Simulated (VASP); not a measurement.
**Se: geometry relaxation (part 1 of 2)**

The run: geometry relaxation of Se (Im-3m, 1 atom in the cell). Method and program: Kohn-Sham DFT of a periodic cell, PBEsol, VASP PAW PBE potentials, recommended, no spin polarisation (VASP 6.6.1).

The structure derives from a Materials Project entry.

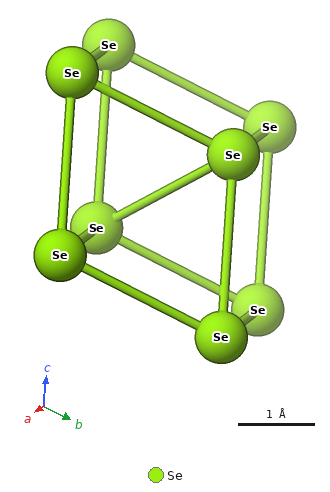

Fig. 1: The structure as given in the input (ball-and-stick view of the cell of the calculation, seen slightly off an axis). An atom can appear more than once, as a periodic image.

INCAR:
```
SYSTEM = Se
ALGO = Normal ; EDIFF = 1E-6
EDIFFG = -0.002 ; ENCUT = 600
GGA = PS ; IBRION = 2
ISIF = 3 ; ISMEAR = 0
LASPH = .TRUE. ; LCHARG = .FALSE.
LREAL = .FALSE. ; LWAVE = .FALSE.
NELM = 100 ; NSW = 100
PREC = Accurate ; PSTRESS = 1480.0
SIGMA = 0.1
```

KPOINTS:
```
k-points
0
G
  20 20 20
  0 0 0
```

POSCAR:
```
Se
1.0
   -1.4143833697      1.4143833697      1.4143833697
    1.4143833697     -1.4143833697      1.4143833697
    1.4143833697      1.4143833697     -1.4143833697
Se
1
Direct
    0.0000000000      0.0000000000      0.0000000000
```

Run on 1 thread of Intel Xeon (Granite Rapids), 64 GiB of memory available, shared host.

Launch command:
```bash
cat potpaw_PBE.64/Se/POTCAR > POTCAR
mpirun -np 1 vasp_std > vasp.out
```

OSZICAR:
```
N       E                     dE             d eps       ncg     rms          rms(c)
DAV:   1     0.122663333124E+02    0.12266E+02   -0.38085E+03  3661   0.895E+02
DAV:   2    -0.101310595485E+01   -0.13279E+02   -0.12683E+02  5096   0.933E+01
DAV:   3    -0.111810791313E+01   -0.10500E+00   -0.10472E+00  4179   0.931E+00
DAV:   4    -0.111814701534E+01   -0.39102E-04   -0.39102E-04  5705   0.189E-01
DAV:   5    -0.111814702010E+01   -0.47554E-08   -0.39788E-08  4284   0.108E-03    0.105E+01
DAV:   6    -0.109923307165E+01    0.18914E-01   -0.22048E-03  4522   0.398E-01    0.632E+00
DAV:   7    -0.108919882150E+01    0.10034E-01   -0.39511E-03  4361   0.570E-01    0.615E-02
DAV:   8    -0.108915145292E+01    0.47369E-04   -0.60699E-05  4641   0.602E-02    0.154E-02
DAV:   9    -0.108914917769E+01    0.22752E-05   -0.48080E-06  5047   0.162E-02    0.424E-03
DAV:  10    -0.108914893137E+01    0.24632E-06   -0.31370E-08  2611   0.217E-03
   1 F= 0.93655745E+01 E0= 0.93667647E+01  d E =0.936557E+01
       N       E                     dE             d eps       ncg     rms          rms(c)
DAV:   1    -0.120837130787E+01   -0.11922E+00   -0.42214E-02  3752   0.146E+00    0.308E-01
DAV:   2    -0.120752153707E+01    0.84977E-03   -0.61973E-04  4011   0.243E-01    0.178E-01
DAV:   3    -0.120715946125E+01    0.36208E-03   -0.76666E-04  3752   0.193E-01    0.326E-02
DAV:   4    -0.120716067375E+01   -0.12125E-05   -0.26247E-06  4116   0.211E-02    0.848E-03
DAV:   5    -0.120716059781E+01    0.75940E-07   -0.30187E-07  2324   0.412E-03
   2 F= 0.93674629E+01 E0= 0.93687133E+01  d E =0.188838E-02
       N       E                     dE             d eps       ncg     rms          rms(c)
DAV:   1    -0.110925324399E+01    0.97907E-01   -0.29964E-02  3738   0.124E+00    0.262E-01
DAV:   2    -0.110866063067E+01    0.59261E-03   -0.43220E-04  3962   0.203E-01    0.149E-01
DAV:   3    -0.110841249792E+01    0.24813E-03   -0.53791E-04  3738   0.162E-01    0.265E-02
DAV:   4    -0.110841344337E+01   -0.94545E-06   -0.18530E-06  4004   0.177E-02
   3 F= 0.93655030E+01 E0= 0.93667017E+01  d E =-.714516E-04
```

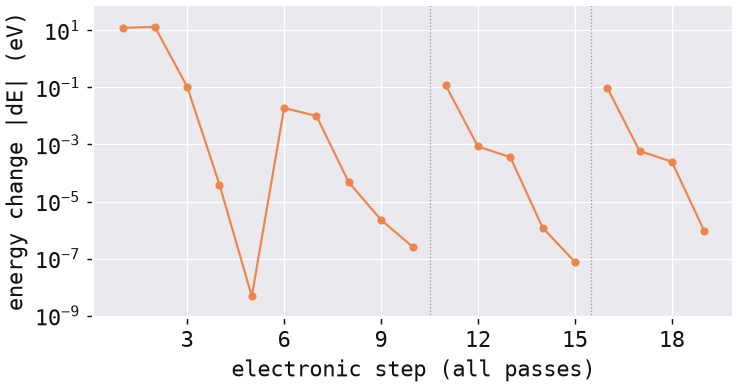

Fig. 2: Convergence of the self-consistent field: energy change |dE| against the electronic step. Each stretch between dotted lines is the SCF of one geometry step of a relaxation. The 3 ionic steps take 4 to 10 electronic steps each. The density is held fixed in the first few steps, and dE rises again when its update begins.

Parts of OUTCAR:
```
SYSTEM = Se
   EDIFF = 1E-6
   EDIFFG = -0.002
   ENCUT = 600
   GGA = PS
   IBRION = 2
   ISIF = 3
   ISMEAR = 0
   LASPH = .TRUE.
   LREAL = .FALSE.
   NELM = 100
   NSW = 100
   PREC = Accurate
   PSTRESS = 1480.0

 ion  position               nearest neighbor table
   1  0.000  0.000  0.000-

  LATTYP: Found a body centered cubic cell.
 ALAT       =     2.8287667394

  Lattice vectors:

 A1 = (  -1.4143833697,   1.4143833697,   1.4143833697)
 A2 = (   1.4143833697,  -1.4143833697,   1.4143833697)
 A3 = (   1.4143833697,   1.4143833697,  -1.4143833697)

Analysis of symmetry for initial positions (statically):
=====================================================================
 Subroutine PRICEL returns:
 Original cell was already a primitive cell.

 Routine SETGRP: Setting up the symmetry group for a
 body centered cubic supercell.

 Subroutine GETGRP returns: Found 48 space group operations
 (whereof 48 operations were pure point group operations)
 out of a pool of 48 trial point group operations.

The static configuration has the point symmetry O_h .

Analysis of symmetry for dynamics (positions and initial velocities):
=====================================================================
 Subroutine PRICEL returns:
 Original cell was already a primitive cell.

 Routine SETGRP: Setting up the symmetry group for a
 body centered cubic supercell.

 Subroutine GETGRP returns: Found 48 space group operations
 (whereof 48 operations were pure point group operations)
 out of a pool of 48 trial point group operations.

The dynamic configuration has the point symmetry O_h .

 Subroutine INISYM returns: Found 48 space group operations
 (whereof 48 operations are pure point group operations),
 and found     1 'primitive' translations

----------------------------------------------------------------------------------------

                                     Primitive cell

  volume of cell :      11.3178

  direct lattice vectors                    reciprocal lattice vectors
    -1.414383370  1.414383370  1.414383370     0.000000000  0.353510944  0.353510944
     1.414383370 -1.414383370  1.414383370     0.353510944  0.000000000  0.353510944
     1.414383370  1.414383370 -1.414383370     0.353510944  0.353510944  0.000000000

  length of vectors
     2.449783858  2.449783858  2.449783858     0.499939971  0.499939971  0.499939971

  position of ions in fractional coordinates (direct lattice)
     0.000000000  0.000000000  0.000000000

  ion indices of the primitive-cell ions
   primitive index   ion index
                 1           1

----------------------------------------------------------------------------------------

 KPOINTS: k-points

Automatic generation of k-mesh.
 Grid dimensions read from file:
 generate k-points for:   20   20   20

 Generating k-lattice:

  Cartesian coordinates                     Fractional coordinates (reciprocal lattice)
     0.000000000  0.017675547  0.017675547     0.050000000  0.000000000  0.000000000
     0.017675547  0.000000000  0.017675547     0.000000000  0.050000000  0.000000000
     0.017675547  0.017675547  0.000000000     0.000000000  0.000000000  0.050000000

  Length of vectors
     0.024996999  0.024996999  0.024996999

  Shift w.r.t. Gamma in fractional coordinates (k-lattice)
     0.000000000  0.000000000  0.000000000

 Subroutine IBZKPT returns following result:
 ===========================================

 Found    256 irreducible k-points:

 Following reciprocal coordinates:
            Coordinates               Weight
  0.000000  0.000000  0.000000      1.000000
  0.050000  0.000000  0.000000     12.000000
  0.100000  0.000000  0.000000     12.000000
  0.150000  0.000000  0.000000     12.000000
  0.200000  0.000000  0.000000     12.000000
  0.250000  0.000000  0.000000     12.000000
  0.300000  0.000000  0.000000     12.000000
  0.350000  0.000000  0.000000     12.000000
  0.400000  0.000000  0.000000     12.000000
  0.450000  0.000000  0.000000     12.000000
  0.500000  0.000000  0.000000      6.000000
  0.050000  0.050000  0.000000     24.000000
  0.100000  0.050000  0.000000     48.000000
  0.150000  0.050000  0.000000     48.000000
  0.200000  0.050000  0.000000     48.000000
  0.250000  0.050000  0.000000     48.000000
  0.300000  0.050000  0.000000     48.000000
  0.350000  0.050000  0.000000     48.000000
  0.400000  0.050000  0.000000     48.000000
  0.450000  0.050000  0.000000     48.000000
  0.100000  0.100000  0.000000     24.000000
  0.150000  0.100000  0.000000     48.000000
  0.200000  0.100000  0.000000     48.000000
  0.250000  0.100000  0.000000     48.000000
 [... further k-points ...]
   k-points           NKPTS =    256   k-points in BZ     NKDIM =    256   number of bands    NBANDS=      7
   number of dos      NEDOS =    301   number of ions     NIONS =      1
   total plane-waves  NPLWV =   8000
   dimension x,y,z NGX =    20 NGY =   20 NGZ =   20
   dimension x,y,z NGXF=    40 NGYF=   40 NGZF=   40
   ions per type =               1
   NGX,Y,Z   is equivalent  to a cutoff of  13.57, 13.57, 13.57 a.u.
   NGXF,Y,Z  is equivalent  to a cutoff of  27.14, 27.14, 27.14 a.u.
 SYSTEM =  Se
   PREC   = accura    normal or accurate (medium, high low for compatibility)
   ISTART =      0    job   : 0-new  1-cont  2-samecut
   ICHARG =      2    charge: 1-file 2-atom 10-const
   ISPIN  =      1    spin polarized calculation?
   LNONCOLLINEAR =      F non collinear calculations
   LSORBIT =      F    spin-orbit coupling
   LASPH  =      T    aspherical Exc in radial PAW
   ENCUT  =  600.0 eV  44.10 Ry    6.64 a.u.   4.89  4.89  4.89*2*pi/ulx,y,z
   NELM   =    100;   NELMIN=  2; NELMDL= -5     # of ELM steps
   EDIFF  = 0.1E-05   stopping-criterion for ELM
   LREAL  =      F    real-space projection
   EDIFFG = -.2E-02   stopping-criterion for IOM
   NSW    =    100    number of steps for IOM
   IBRION =      2    ionic relax: 0-MD 1-quasi-New 2-CG
   NFREE  =      1    steps in history (QN), initial steepest desc. (CG)
   ISIF   =      3    stress and relaxation
   ISYM   =      2    0-nonsym 1-usesym 2-fastsym
   POTIM  = 0.5000    time-step for ionic-motion
   TEBEG  =    0.0;   TEEND  =   0.0 temperature during run
   PSTRESS= 1480.0 pullay stress
   NELECT =       6.0000    total number of electrons
   NUPDOWN=      -1.0000    fix difference up-down
   EMIN   =  10.00;   EMAX   =-10.00  energy-range for DOS
   EFERMI =   0.00;   METHOD = LEGACY
   ISMEAR =     0;   SIGMA  =   0.10  broadening in eV -4-tet -1-fermi 0-gaus
   EFERMI_NEDOS =   21; number of points for ismear=-14 and -15
   IALGO  =     38    algorithm
   IMIX   =      4    mixing-type and parameters
     AMIX     =   0.40;   BMIX     =  1.00
     AMIX_MAG =   1.60;   BMIX_MAG =  1.00
  volume/ion in A,a.u.               =      11.32        76.38
  Fermi-wavevector in a.u.,A,eV,Ry     =   1.324966  2.503823 23.885507  1.755535
  Thomas-Fermi vector in A             =   2.454462
   LORBIT       =      0    0 simple, 1 ext, 2 COOP (PROOUT), +10 PAW based schemes
   GGA     = PS    functional components
   LHFCALC =     F    Hartree Fock is set to
   AEXX    =    0.0000 exact exchange contribution
   IVDW    =     0    specifies the selected vdW correction
   LEPSILON=     F    determine dielectric tensor
   LRPA    =     F    only Hartree local field effects (RPA)
 conjugate gradient relaxation of ions
 non-spin polarized calculation
 Gauss-broadening in eV      SIGMA  =   0.10
  energy-cutoff  :      600.00
  volume of cell :       11.32
 maximum number of plane-waves:       394
   NGX =  9   NGY =  9   NGZ =  9

--------------------------------------- Ionic step        1  -------------------------------------------

 number of electron       6.0000001 magnetization
```

The PBEsol cell relaxation behind this took 13 s of wall time on one MPI rank of Intel Xeon 6975P-C (Granite Rapids). The machine was shared, so the time is rough.
